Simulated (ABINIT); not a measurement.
# Zone-centre vibrations of KF

KF (space group Pm3̄m, No. 221); a = 3.081 Å. Zone-centre modes computed with LDA in ABINIT (a plane-wave cutoff of 925 eV and 8 × 8 × 8 k-points), at the computed lattice constants. Each line is drawn with a width of 10 cm⁻¹, chosen for the plot; the lines are those of transverse modes, and the longitudinal ones of polar modes lie higher.

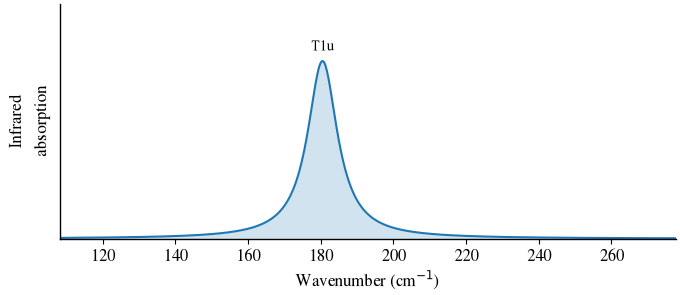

With two atoms in the primitive cell there are 3 optical modes. The two transverse ones lie at 180.5 cm⁻¹; the longitudinal one is lifted by its electric field. No mode appears in both spectra, as must be in a crystal with inversion symmetry. The vibrations raise the dielectric constant from 2.31 (electrons alone) to 8.06. By the Lyddane–Sachs–Teller relation the longitudinal partner of the single infrared mode then lies at 337 cm⁻¹.

KF normally takes another structure (Fm3̄m).

Wall times in the study that this comes from, which may hold more runs than are used here (ABINIT, LDA, KF, 2 atoms, k-mesh 8×8×8, cutoff 34 Ha), on shared hosts:

| run | hardware | wall time |
| --- | --- | --- |
| single point | 2 MPI ranks of Arm Neoverse N1 | 10 s |
| zone-centre linear response | 2 MPI ranks of Arm Neoverse N1 | 9.3 min |
| zone-centre analysis | 1 thread of Arm Neoverse N1 | 1.3 s |

Each time is that of one step. Some steps read the files of earlier runs, which need not all be listed here.
